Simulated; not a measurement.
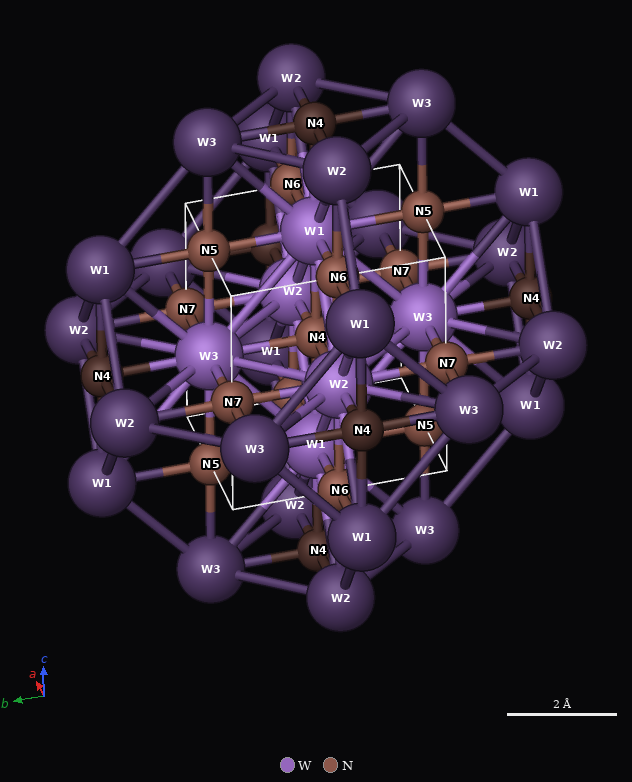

*The structure (ball-and-stick view of the cell of the calculation, seen at an oblique angle; neighbours outside the cell are drawn fainter; atoms are numbered from 1 in the order of the input). An atom can appear more than once, as a periodic image.*

Near neighbours in the periodic cell (some may lie outside the picture): W has 6 N at 2.00 to 2.21 Å and 8 W at 2.75 to 3.12 Å; N has 6 W at 2.02 to 2.20 Å; N has 4 W at 2.00 to 2.21 Å.

# W3N4: single-point calculation

The run: single-point calculation of W3N4 (P1, 7 atoms in the cell). Method and program: DFT PBE, scalar-relativistic, plane waves, PAW, no spin polarisation.

The structure derives from an entry of the Crystallography Open Database. It belongs to a series of runs on one base structure; here: cell sheared at random, sigma 0.1, atoms nudged by 0.01 A. Figures and captions count atoms from 1; the log counts them from 0 in places.

## Output
```
Engine: dft, x86_64-unknown-linux-gnu
Pseudopotentials: kind: paw
Pseudopotential: W, paw, valence charge 14, recommended cutoff 420 eV (normal), W.paw
Pseudopotential: N, paw, valence charge 5, recommended cutoff 420 eV (normal), N.paw
Functional definition: PBE
  parameter kappa = 0.804
  parameter beta = 0.06672455060314922
  exchange = pbe_x(kappa = kappa, mu = beta*pi^2/3)
  correlation = pbe_c(beta = beta)
Crystal: 7 atoms, lattice volume = 74.536 Å³
Basis set: ecut = 420 eV, 1449 PW (Γ), exchange–correlation on 60×60×60 points (8 copies of the dense FFT grid, shifted against one another)
Bands: 38, of which v1, the nominal top of the filled ones, is band 31 counted from 1 (30 counted from 0)
Symmetry: 1 space group operations
Space group: P1 (ITA 1), of the structure as read, at distance tolerance 4.2e-5 Å
k-points: 260 of 512 (time reversal used)
Non-local potential: W, projectors of the file, l = 0: 3, l = 1: 2, l = 2: 2, l = 3: 1
Non-local potential: N, projectors of the file, l = 0: 2, l = 1: 2, l = 2: 1
PAW form: soft (Blöchl's): semilocal exchange-correlation on the pseudo side does not see the compensation charge
PAW one-centre angular grid: W, 590 points (default); XC on 64 Gauss nodes
PAW one-centre angular grid: N, 110 points (default); XC on 64 Gauss nodes
Initial density: superposition of atomic densities (neutral atoms: chi_scale 0, normalization atom), corrected by the library's trained network
Initial wavefunctions: pseudopotential atomic-orbital guess
Functional: x = pbe(κ = 0.804, μ = 0.2195149727645171), c = pbe(β = 0.06672455060314922)
SCF iter   1: F=—  HF=-32690.127603 eV  |F-HF|=—  |Δ(HF+E_count)|=         —  Δρ=7.36e-3  dr2=2.68e-2  ethr=1.77e-3  ⟨swp⟩=6.4  Hψ=40744  notcnv=0
preconditioner: auto → LDOS  [metal: Δε(μ)=0.002 eV  Ē_g=9.159 eV  σ=0.150 eV  W_gap=0.01  n_scr=22 (ndim 8)  ℏωp=26.5 eV  f_vac=0.016  D(μ)=3.17/eV (n_scr^D=26)  β→1.0]
SCF iter   2: F=—  HF=-32690.124741 eV  |F-HF|=—  |Δ(HF+E_count)|=   2.86e-3  Δρ=3.34e-3  dr2=7.68e-3  ethr=4.32e-5  ⟨swp⟩=2.5  Hψ=20435  notcnv=0
SCF iter   3: F=—  HF=-32690.122839 eV  |F-HF|=—  |Δ(HF+E_count)|=   1.90e-3  Δρ=6.41e-4  dr2=2.88e-4  ethr=1.24e-5  ⟨swp⟩=2.0  Hψ=14119  notcnv=0
SCF iter   4: F=—  HF=-32690.122815 eV  |F-HF|=—  |Δ(HF+E_count)|=   2.33e-5  Δρ=1.36e-4  dr2=1.01e-5  ethr=4.65e-7  ⟨swp⟩=2.0  Hψ=14119  notcnv=0
SCF iter   5: F=—  HF=-32690.123152 eV  |F-HF|=—  |Δ(HF+E_count)|=   3.37e-4  Δρ=2.99e-5  dr2=4.22e-7  ethr=1.63e-8  ⟨swp⟩=2.0  Hψ=14817  notcnv=0
SCF iter   6: F=-32690.123153 eV  HF=-32690.123153 eV  |F-HF|=4.37e-8  |Δ(HF+E_count)|=   1.85e-7  Δρ=8.85e-6  dr2=7.56e-8  ethr=1.61e-10  ⟨swp⟩=10.5  Hψ=47577  notcnv=0
SCF 1 converged in 6 iterations: F = -32690.123153 eV  dr2 = 7.56e-8
  greatest PAW one-centre occupation: 1.000 electrons in one spin orbital (limit 2), on the W atom at site 1 (counted from 0), in its partial waves of l = 0
SCF converged after 6 iterations
Free energy (F): -32690.123153 eV
Harris-Foulkes:  -32690.123153 eV  (|F-HF|=4.37e-8)
Internal energy: -32690.087454 eV  (E = F + TS)
E sigma→0 (E₀):  -32690.105303 eV
Entropy (-TS):   -0.035699 eV (-5.100 meV/atom)
Fermi energy:    18.768161 eV
--- Per-component energies (eV) ---
  E_band       = -288.555938
  E_kinetic    = 1881.324500
  E_local      = -2978.119965  (includes V_loc(G=0)·N_el)
  E_nonlocal   = 182.219341
  E_hartree    = 1050.006757
  E_xc         = -1041.959395
  E_vxc        = -1023.118332  (∫ρ·V_xc dr)
  E_paw        = -26196.052523  (= ΣΔE_a)
  E_vpaw       = -450.873035  (= ΣTr[D̂ρ^β])
  E_aug_tail   = 0.000203  (compensation charges beyond the density's cutoff)
  E_ewald      = -5587.506372
  E_smearing   = -0.035699  (= −TS)
  E_closure    = 0.000000  (closes the sum)
  Σ components = -32690.123153   (vs F -32690.123153, Δ=0.00e0)
--- Forces (eV/Å), atoms counted from 1 ---
  atom   1  W     -0.14096312    -0.33351120     0.07175446
  atom   2  W      0.03277270    -0.17336341     0.01572458
  atom   3  W      0.05812509     0.07068550    -0.06636837
  atom   4  N      0.09827159    -0.04245396    -0.10981539
  atom   5  N      0.06083240     0.27394664     0.14712145
  atom   6  N     -0.05452532    -0.07754695    -0.10388381
  atom   7  N     -0.05444643     0.28222051     0.04545145
  max |Σ_I F_I| component: 6.69e-5 eV/Å
--- Stress (GPa, compression-positive) ---
      -16.813588      -1.635386      -2.422194
       -1.635386      33.242751       6.051697
       -2.422194       6.051697       1.431437
  P = ⅓ Tr σ = 5.9535 GPa (59.535 kbar)
--- Band table (eV; the first three rows and the last of 260) ---
  k-point 0: bands = ["-56.7679", "-56.7049", "-56.6424", "-21.5724", "-21.3866", "-21.2545", "-21.0257", "-20.8977", "-20.8852", "-20.8504", "-20.7976", "-20.5989", "-0.4352", "1.7286", "2.5470", "3.2344", "12.1291", "12.4269", "12.9546", "13.2492", "13.3770", "13.9563", "14.4805", "14.6623", "15.3283", "15.4136", "15.6025", "15.9591", "16.6101", "16.7411", "17.4683", "17.5978", "17.9262", "18.1099", "18.9820", "19.0966", "20.0942", "21.1230"]
  k-point 1: bands = ["-56.7667", "-56.7034", "-56.6450", "-21.5441", "-21.3780", "-21.2484", "-21.0237", "-20.9015", "-20.8902", "-20.8547", "-20.8065", "-20.6345", "-0.3206", "1.8192", "2.5865", "3.3069", "12.0324", "12.0786", "12.7868", "13.1569", "13.2732", "13.7333", "14.1271", "14.7838", "15.0180", "15.3515", "15.7475", "15.8750", "16.2549", "16.3678", "16.9943", "17.7677", "18.1915", "18.6362", "19.1624", "19.9556", "20.4870", "21.1156"]
  k-point 2: bands = ["-56.7637", "-56.6991", "-56.6523", "-21.4658", "-21.3559", "-21.2311", "-21.0158", "-20.9227", "-20.8961", "-20.8693", "-20.8243", "-20.7309", "-0.0242", "2.0501", "2.6568", "3.5260", "11.1382", "11.9246", "12.4239", "12.7999", "12.9005", "13.2605", "13.5259", "13.7520", "15.1475", "15.4016", "15.7400", "15.8287", "16.3477", "16.6203", "16.7128", "17.7674", "18.3298", "19.5536", "19.6768", "20.7110", "20.8848", "21.1908"]
  k-point 259: bands = ["-56.7529", "-56.7067", "-56.6550", "-21.8059", "-21.3405", "-21.2773", "-21.1347", "-20.9759", "-20.8533", "-20.7495", "-20.7090", "-20.5425", "2.3642", "4.1916", "4.2734", "4.7000", "8.0649", "8.3147", "8.4448", "10.3223", "10.4972", "11.1667", "11.2802", "11.5381", "11.8479", "12.2201", "15.5565", "17.0163", "18.6713", "19.3737", "20.1118", "20.4987", "20.5566", "21.2493", "21.9073", "21.9645", "22.6661", "24.2110"]
```

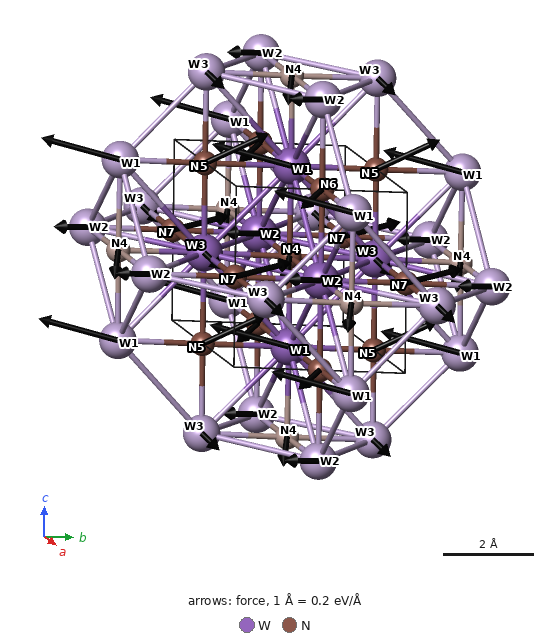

*Forces on the atoms as black arrows (ball-and-stick view of the cell of the calculation, seen slightly off an axis; neighbours outside the cell are drawn fainter; atoms are numbered from 1 in the order of the input).*

The largest act on W1 (0.37 eV/Å); N5 (0.32 eV/Å); N7 (0.29 eV/Å); W2 (0.18 eV/Å), among others. The geometry is not a stationary point of this energy.

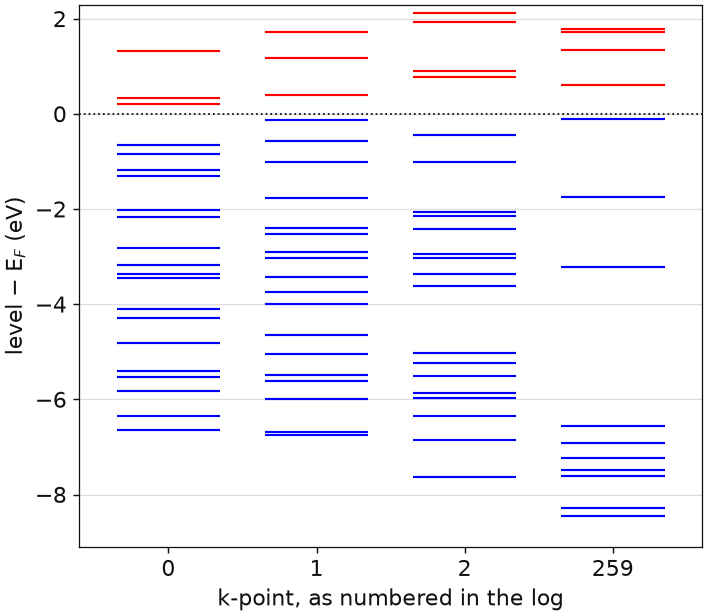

*Kohn–Sham levels near the Fermi level (dotted) at the few k-points that the log prints; levels within 0.02 eV of each other stand side by side.*

The system is metallic on the full mesh.

The run was set up as follows.

## Input file
```yaml
crystal:
  lattice:
    - [4.3883358165, 0.0246600955, 0.0887277527]
    - [0.0246600955, 4.0419376807, -0.2375378142]
    - [0.0887277527, -0.2375378142, 4.2181367132]
  atoms:
    - { symbol: W, position: [0.4966230658, 0.5042042926, -8.03582e-05] }
    - { symbol: W, position: [-0.0002713915, 0.5006793615, 0.4969697113] }
    - { symbol: W, position: [0.4997231128, -0.0003850525, 0.503696336] }
    - { symbol: "N", position: [0.5012169526, 0.4980416887, 0.4996653524] }
    - { symbol: "N", position: [0.4980228584, -0.0014080255, -0.0018856682] }
    - { symbol: "N", position: [0.000402086, 0.502156331, 0.0009916409] }
    - { symbol: "N", position: [0.0042833161, -0.0032885958, 0.5006429858] }
basis:
  ecutwfc: 420
kpoints:
  mp_grid: { grid: [8, 8, 8] }
hamiltonian:
  xc: pbe
scf:
  occupations: { method: gaussian, width: 0.15 }
output:
  forces: true
  stress: true
  eigenvalues: true
```

Launched with:
```bash
dft run input.yaml --threads 2 --pin off --max-ram 5120MiB --backend cpu --events-out ev --progress --plain --runs-dir out
```

## Summary

```json
{"quantity": "outcome", "value": "converged"}
{"quantity": "space group (tolerance 0.01 Å)", "value": "P1 (1)"}
{"quantity": "electrons treated", "value": "62"}
{"quantity": "free energy", "value": "−32690.1232 eV"}
{"quantity": "Fermi energy", "value": "18.768 eV"}
{"quantity": "gap on the k-point mesh", "value": "none (metallic)"}
{"quantity": "pressure", "value": "5.95 GPa"}
{"quantity": "largest force (length of the vector)", "value": "0.369 eV/Å"}
{"quantity": "hardware", "value": "2 threads of AMD EPYC (Zen 3), 32 GiB of memory available, shared host"}
{"quantity": "wall time", "value": "31 s (CPU time 62 s)"}
{"quantity": "peak memory", "value": "0.78 GiB"}
```

Spin–orbit coupling is left out, which matters for W.
